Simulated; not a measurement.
# Cu₂O: from ε₂ to the dielectric constant ε∞

Cuprite (Cu₂O) in the cubic space group Pn3̄m, with a = 4.260 Å. The response was computed with r²SCAN, from independent transitions between the bands, on a mesh of 6 × 6 × 6 k-points with the bands interpolated in between, with Gaussian lines of 0.17 eV full width.

By the Kramers–Kronig relation, ε₂ at all energies fixes ε₁ at zero, which with the ions held still is ε∞.

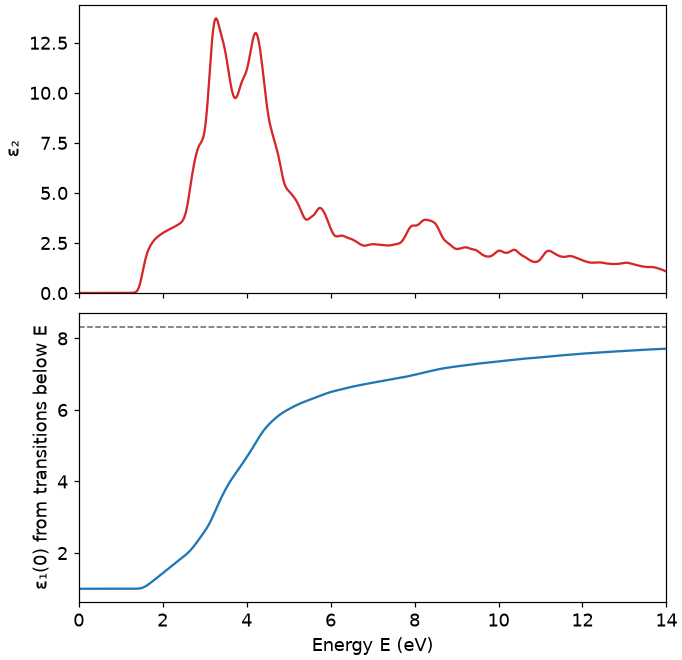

The lower curve adds up the transitions by ε₁(0) = 1 + (2/π) ∫ ε₂(E)/E dE, from zero to the energy on the axis. The dashed line marks where the run's own curve of ε₁ starts, 8.33. Half of what exceeds 1 is reached at 4.0 eV; transitions above 8 eV add 1.35. The integral ends at 7.71; the missing 0.62 belongs to transitions beyond the plot. Weighted with E instead of 1/E, the same integral counts electrons: up to 14 eV it comes to 5.0 electrons for each Cu₂O.

Local fields, left out here, as a rule lower ε∞. The attraction between electron and hole is left out; it would move strength to lower energies. r²SCAN as a rule gives too small a gap, and with it too large a dielectric constant.

The run (SCF, optical response and bands, r2SCAN, Cu2O, 6 atoms, k-mesh 5×5×5, cutoff 500 eV, dense mesh 6×6×6) took 38 s on 4 threads of Arm Neoverse V1, shared host.
